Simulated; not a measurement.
# TaAlO4 (C2/m): the host for defect calculations, part 2 of 3

Aim: the runs on the perfect crystal TaAlO4 (C2/m) that a defect calculation needs first.

Plane-wave PAW DFT, PBEsol; relaxation of the host's cell and atoms; PAW set soft_1 (the session's first sound run).

So far: Set-up; Host cell relaxation.

**3. Dielectric tensors of the host**

The response to a uniform electric field gives the electronic dielectric tensor.

This step: plane-wave PAW DFPT, PBEsol; dielectric tensors, Born charges and zone-centre modes of the host; PAW set soft_1.

eps/input.yaml

```yaml
crystal:
  lattice:
    - [6.0759242334, -1.8910441779, 0.0020323312]
    - [6.0759242334, 1.8910441779, 0.0020323312]
    - [-1.9665711133, 0.0, 6.1454387248]
  atoms:
    - { symbol: Ta, position: [0.1058445036, 0.1058445036, 0.2317198138] }
    - { symbol: Ta, position: [0.8941554964, 0.8941554964, 0.7682801862] }
    - { symbol: Al, position: [0.200893609, 0.200893609, 0.8204205688] }
    - { symbol: Al, position: [0.799106391, 0.799106391, 0.1795794312] }
    - { symbol: O, position: [0.6415177995, 0.6415177995, 0.2022232882] }
    - { symbol: O, position: [0.3584822005, 0.3584822005, 0.7977767118] }
    - { symbol: O, position: [0.0574161671, 0.0574161671, 0.8650551063] }
    - { symbol: O, position: [0.9425838329, 0.9425838329, 0.1349448937] }
    - { symbol: O, position: [0.8588114601, 0.8588114601, 0.4749631812] }
    - { symbol: O, position: [0.1411885399, 0.1411885399, 0.5250368188] }
    - { symbol: O, position: [0.7376969024, 0.7376969024, 0.8577542893] }
    - { symbol: O, position: [0.2623030976, 0.2623030976, 0.1422457107] }
basis:
  ecutwfc: 420
hamiltonian:
  xc: pbesol
  pseudopotentials: { kind: paw, paw: { folder: soft_1 }, xc_functional: pbe }
kpoints:
  mp_grid: { grid: [7, 7, 4] }
scf:
  occupations: { method: fixed }
  max_iter: 100
phonons:
  method: dfpt
  dielectric: true
  rigid_motions: translations
```

Command:

```bash
$ dft run input.yaml --threads 4 --pin off --max-ram 15073MiB --backend cpu --events-out ev --progress --plain --runs-dir out
```

Numbers of over 12 decimals in the logs are rounded to 6 here.

The log of the run:

```text
[...]
Crystal: 12 atoms, lattice volume = 141.235 Å³
Basis set: ecut = 420 eV, 2785 PW (Γ), exchange–correlation on 90×90×90 points (8 copies of the dense FFT grid, shifted against one another)
Bands: 52, of which v1, the nominal top of the filled ones, is band 40 counted from 1 (39 counted from 0)
Symmetry: 4 space group operations
k-points: 99 of 196 (irreducible under 1 space group operation, time reversal used)
[...]
SCF iter   1: F=—  HF=-25168.547313 eV  |F-HF|=—  |Δ(HF+E_count)|=         —  Δρ=7.47e-2  dr2=8.32e0  ethr=3.10e-3  ⟨swp⟩=5.0  Hψ=17137  notcnv=0  defer=987
[...]
SCF iter  16: F=-25166.226202 eV  HF=-25166.226202 eV  |F-HF|=4.73e-11  |Δ(HF+E_count)|=  1.02e-10  Δρ=1.83e-7  dr2=4.94e-11  ethr=1.00e-12  ⟨swp⟩=15.4  Hψ=36321  notcnv=0
SCF 1 converged in 16 iterations: F = -25166.226202 eV  dr2 = 4.94e-11
[...]
NSCF: frozen V_eff on 9 k-points
DFPT response loops at Γ: preconditioner auto → Resta (q_TF=auto, 2.482 Å⁻¹)  ε∞=3.8 (no band partly filled); β = 1.00, the filter's whole step (`scf.mixing.beta` (0.50) is not read by the response loops at its default; [...]
SCF converged after 16 iterations
Free energy (F): -25166.226202 eV
[...]
Internal energy: -25166.226202 eV  (E = F + TS)
E sigma→0 (E₀):  -25166.226202 eV
Fermi energy:    6.531784 eV
[...]
--- Band table (eV; the first three rows and the last of 99) ---
[...]
[... further k-points left out ...]
--- Phonons (Γ-DFPT): 18 representative perturbations + reference, on 99 of 196 k-points (Σ response iterations 70) ---
  k mesh reduced under 1 symmetry operation, with k and −k counted as one. Each operation leaves every solved perturbation unchanged. A smaller set is not considered because the run solves the response to a homogeneous field
  ASR residual: 3.377e-4 → 0.000e0 eV/Å²; symmetrization residual: 7.082e-6 eV/Å²
  ASR residual per site (eV/Å²): 1.96e-5 1.96e-5 3.38e-4 3.38e-4 4.92e-5 4.92e-5 9.05e-5 9.05e-5 1.65e-4 1.65e-4 5.62e-5 5.62e-5
  Γ frequencies (cm⁻¹): 0.00 0.00 0.00 93.17 131.68 164.67 199.10 200.29 230.60 247.40 270.64 274.43 301.34 312.04 332.09 336.23 337.50 358.37 383.46 414.67 427.72 445.06 454.28 461.84 492.10 494.17 496.70 538.24 552.75 564.59 691.28 720.17 792.93 803.46 [...]
  ε∞ (high-frequency dielectric tensor):
        3.734143    -0.000000     0.134135
       -0.000000     4.069827    -0.000000
        0.134135    -0.000000     3.921341
  ε⁰ (static dielectric tensor: ions relaxed, cell fixed):
       10.353555     0.000000     0.998697
        0.000000    13.874579    -0.000000
        0.998697    -0.000000    10.209254
  ε⁰ − ε∞ (ionic part):
        6.619412     0.000000     0.864562
        0.000000     9.804752    -0.000000
        0.864562    -0.000000     6.287914
  softest optical mode at Γ: 93.17 cm⁻¹; the repairs (sum rule, projections) moved no ω² at Γ by more than (2.84 cm⁻¹)²
  Born effective charges Z* (e; rows j = field, columns β = displacement):
    site 0:
         4.65612   -0.00000    0.82242
        -0.00000    6.56107   -0.00000
         0.42212   -0.00000    5.27450
    site 1:
         4.65612   -0.00000    0.82242
        -0.00000    6.56107   -0.00000
         0.42212   -0.00000    5.27450
    site 2:
         3.64889    0.00000   -0.41712
        -0.00000    2.89540   -0.00000
         0.00821   -0.00000    3.71142
    site 3:
         3.64889    0.00000   -0.41712
        -0.00000    2.89540   -0.00000
         0.00821   -0.00000    3.71142
    site 4:
        -1.56408   -0.00000    0.05518
         0.00000   -4.98767    0.00000
        -0.05120    0.00000   -1.01782
    site 5:
        -1.56408   -0.00000    0.05518
         0.00000   -4.98767    0.00000
        -0.05120    0.00000   -1.01782
    site 6:
        -3.30432    0.00000   -0.77758
         0.00000   -1.04661    0.00000
        -0.58287    0.00000   -2.23712
    site 7:
        -3.30432    0.00000   -0.77758
         0.00000   -1.04661    0.00000
        -0.58287    0.00000   -2.23712
    site 8:
        -1.00575    0.00000   -0.15261
        -0.00000   -1.10513    0.00000
         0.02567    0.00000   -3.87917
    site 9:
        -1.00575    0.00000   -0.15261
        -0.00000   -1.10513    0.00000
         0.02567    0.00000   -3.87917
    site 10:
        -2.43086   -0.00000    0.46973
[...]
site 11:
[...]
Z* charge neutrality: 8.617e-6 e pre-enforcement
  k-mesh period / interband length: 26.5 Å / 1.22 Å = 21.62 at k = (0.1429, -0.1429, -0.5000), direct gap 4.849 eV — 14 or more, which is no proof of convergence
  optical modes at Γ without the LO–TO term, one row a degenerate level:
      ω (cm⁻¹)  modes    IR ((D/Å)²/amu)
[...]
optical modes at Γ + LO–TO along q̂ = [1.0000, 0.0000, 0.0000]:
      ω (cm⁻¹)  modes    IR ((D/Å)²/amu)
[...]
optical modes at Γ + LO–TO along q̂ = [0.0000, 1.0000, 0.0000]:
      ω (cm⁻¹)  modes    IR ((D/Å)²/amu)
[...]
optical modes at Γ + LO–TO along q̂ = [0.0000, 0.0000, 1.0000]:
      ω (cm⁻¹)  modes    IR ((D/Å)²/amu)
[...]
492.10      1            62.1489
        496.70      1             0.0000
        531.60      1            27.0163
        552.75      1             0.0000
        564.59      1             0.0000
        617.08      1            29.6199
        691.28      1            33.7928
        720.17      1             0.0000
        792.93      1             0.0000
        820.71      1            25.4318
        929.84      1             0.0000
       1034.61      1            66.2991
```

Wall time 12 min (4 threads of Arm Neoverse V1, shared host); peak memory 3.1 GiB.

Electronic dielectric tensor:

```
3.73 0.00 0.13
0.00 4.07 0.00
0.13 0.00 3.92
```

Static dielectric tensor:

```
10.35  0.00  1.00
 0.00 13.87  0.00
 1.00  0.00 10.21
```

The principal values of the electronic dielectric tensor are 3.66, 3.99 and 4.07. The principal values of the static dielectric tensor are 9.28, 11.28 and 13.87.

**4. Primitive cell on a dense mesh**

A dense mesh gives the host's converged energy, against which the supercell's sampling is tested.

This step: plane-wave PAW DFT, PBEsol; single point of the host's primitive cell on a dense mesh; PAW set soft_1.

dense/input.yaml, as its differences from eps/input.yaml of step 3:

```diff
@@ -20,2 +20,3 @@
   ecutwfc: 420
+  xc_grid: 2
 hamiltonian:
@@ -24,9 +25,5 @@
 kpoints:
-  mp_grid: { grid: [7, 7, 4] }
+  mp_grid: { grid: [8, 8, 5] }
 scf:
-  occupations: { method: fixed }
-  max_iter: 100
-phonons:
-  method: dfpt
-  dielectric: true
-  rigid_motions: translations
+  occupations: { method: fermi_dirac, width: 0.01 }
+  max_iter: 80
```

The log of the run:

```text
[...]
Crystal: 12 atoms, lattice volume = 141.235 Å³
Basis set: ecut = 420 eV, 2785 PW (Γ), exchange–correlation on 90×90×90 points (8 copies of the dense FFT grid, shifted against one another)
Bands: 52, of which v1, the nominal top of the filled ones, is band 40 counted from 1 (39 counted from 0)
Symmetry: 4 space group operations
[...]
k-points: 93 of 320
[...]
SCF iter   1: F=—  HF=-25168.547277 eV  |F-HF|=—  |Δ(HF+E_count)|=         —  Δρ=7.47e-2  dr2=8.32e0  ethr=3.10e-3  ⟨swp⟩=6.0  Hψ=18143  notcnv=0  defer=91
[...]
SCF iter  12: F=-25166.226111 eV  HF=-25166.226111 eV  |F-HF|=2.58e-8  |Δ(HF+E_count)|=   9.76e-7  Δρ=8.27e-6  dr2=9.92e-8  ethr=1.77e-10  ⟨swp⟩=1.1  Hψ=11784  notcnv=0
SCF 1 converged in 12 iterations: F = -25166.226111 eV  dr2 = 9.92e-8
[...]
SCF converged after 12 iterations
Free energy (F): -25166.226111 eV
[...]
Internal energy: -25166.226111 eV  (E = F + TS)
E sigma→0 (E₀):  -25166.226111 eV
Fermi energy:    8.598953 eV
[...]
```

The job ended after 9.9 s (4 threads; peak memory 0.85 GiB; 39 s of CPU time).

**5. Self-consistent run**

This step: plane-wave PAW DFT, PBEsol; single point of the defect-free supercell, a test of its k-points; PAW set soft_1.

System of this step: TaAlO4 (C2/m). It takes space group C2/m (No. 12, monoclinic). Conventional cell: a = 12.152 Å, b = 3.782 Å, c = 6.452 Å, α = 90.00°, β = 107.73°, γ = 90.00°. Ta has 6 O at 1.81 to 2.26 Å nearest. Al has 6 O at 1.82 to 1.98 Å nearest. Nearest to O lie 2 Ta at 1.96 Å and 1 Al at 1.96 Å. O has 1 Al at 1.85 Å and 2 Ta at 1.89 to 2.26 Å nearest. Nearest to O lie 1 Ta at 1.81 Å and 1 Al at 1.82 Å. Nearest to O lie 3 Al at 1.94 to 1.98 Å and 1 Ta at 2.15 Å. Farther neighbours and most contacts between anions are not listed.

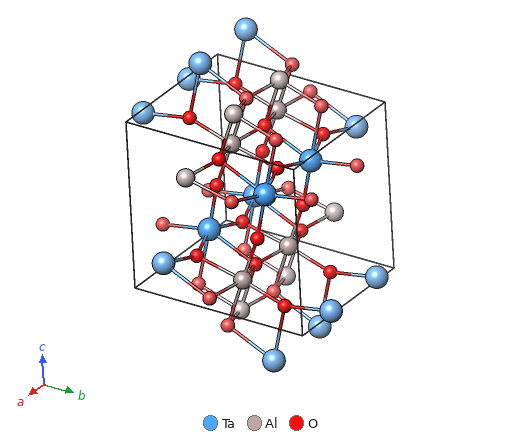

The cell of this step (tantalum blue, aluminium light grey, oxygen red). Some periodic images of atoms are drawn too.

pristine.sampling/input.yaml

```yaml
crystal:
  lattice:
    - [0.0, -7.5641767117, 0.0]
    - [-6.0759242334, 1.8910441779, -0.0020323312]
    - [1.9665711133, 0.0, -6.1454387248]
  atoms:
    - { symbol: Ta, position: [0.4470777482, 0.7883109928, 0.7682801862] }
    - { symbol: Ta, position: [0.0529222518, 0.2116890072, 0.2317198138] }
    - { symbol: Al, position: [0.3995531955, 0.5982127821, 0.1795794312] }
    - { symbol: Al, position: [0.1004468045, 0.4017872179, 0.8204205688] }
    - { symbol: O, position: [0.1792411002, 0.716964401, 0.7977767118] }
    - { symbol: O, position: [0.3207588998, 0.283035599, 0.2022232882] }
    - { symbol: O, position: [0.4712919164, 0.8851676658, 0.1349448937] }
    - { symbol: O, position: [0.0287080836, 0.1148323342, 0.8650551063] }
    - { symbol: O, position: [0.07059427, 0.2823770797, 0.5250368188] }
    - { symbol: O, position: [0.42940573, 0.7176229203, 0.4749631812] }
    - { symbol: O, position: [0.1311515488, 0.5246061953, 0.1422457107] }
    - { symbol: O, position: [0.3688484512, 0.4753938047, 0.8577542893] }
    - { symbol: Ta, position: [0.9470777482, 0.7883109928, 0.7682801862] }
    - { symbol: Ta, position: [0.5529222518, 0.2116890072, 0.2317198138] }
    - { symbol: Al, position: [0.8995531955, 0.5982127821, 0.1795794312] }
    - { symbol: Al, position: [0.6004468045, 0.4017872179, 0.8204205688] }
    - { symbol: O, position: [0.6792411003, 0.716964401, 0.7977767118] }
    - { symbol: O, position: [0.8207588997, 0.283035599, 0.2022232882] }
    - { symbol: O, position: [0.9712919164, 0.8851676658, 0.1349448937] }
    - { symbol: O, position: [0.5287080836, 0.1148323342, 0.8650551063] }
    - { symbol: O, position: [0.57059427, 0.2823770797, 0.5250368188] }
    - { symbol: O, position: [0.92940573, 0.7176229203, 0.4749631812] }
    - { symbol: O, position: [0.6311515488, 0.5246061953, 0.1422457107] }
    - { symbol: O, position: [0.8688484512, 0.4753938047, 0.8577542893] }
basis:
  ecutwfc: 420
  xc_grid: 2
hamiltonian:
  xc: pbesol
  pseudopotentials: { kind: paw, paw: { folder: soft_1 }, xc_functional: pbe }
kpoints:
  mp_grid: { grid: [1, 1, 1], shift: [0.25, 0.25, 0.25] }
scf:
  occupations: { method: fermi_dirac, width: 0.01 }
  max_iter: 80
```

The log of the run:

```text
[...]
Crystal: 24 atoms, lattice volume = 282.471 Å³
Basis set: ecut = 420 eV, 5547 PW (Γ), exchange–correlation on 108×90×90 points (8 copies of the dense FFT grid, shifted against one another)
Bands: 104, of which v1, the nominal top of the filled ones, is band 80 counted from 1 (79 counted from 0)
Symmetry: 4 space group operations
[...]
k-points: 1
[...]
SCF iter   1: F=—  HF=-50337.158008 eV  |F-HF|=—  |Δ(HF+E_count)|=         —  Δρ=7.45e-2  dr2=1.65e1  ethr=3.10e-3  ⟨swp⟩=6.0  Hψ=383  notcnv=0  defer=2
[...]
SCF iter  12: F=-50332.547018 eV  HF=-50332.547017 eV  |F-HF|=6.36e-8  |Δ(HF+E_count)|=   1.81e-6  Δρ=7.91e-6  dr2=1.88e-7  ethr=1.77e-10  ⟨swp⟩=1.0  Hψ=243  notcnv=0
SCF 1 converged in 12 iterations: F = -50332.547018 eV  dr2 = 1.88e-7
[...]
SCF converged after 12 iterations
Free energy (F): -50332.547018 eV
[...]
Internal energy: -50332.547018 eV  (E = F + TS)
E sigma→0 (E₀):  -50332.547018 eV
Fermi energy:    8.686710 eV
[...]
```

It took 1.1 s on 4 threads; peak memory 0.52 GiB; 3.8 s of CPU time.

Numbers from this step:

```
energy over dense mesh : -0.003950 eV/atom
```

(Part 2 of 3 ends here.)

[Logs are printed without paths, hosts, clocks, repeated set-up lines and the standing remarks that a program may print on its own settings, such as how far it seeks lower states.]

[Hosts, paths, dates, database ids (printed as entryN), source tags and the programs' standing remarks are cut or masked in the printed files.]

[Runs of the host that timed out are not shown.]

[For some hosts the program warned that the k-mesh of the response run may be too coarse for force constants and the static dielectric constant; such warnings are not always shown.]
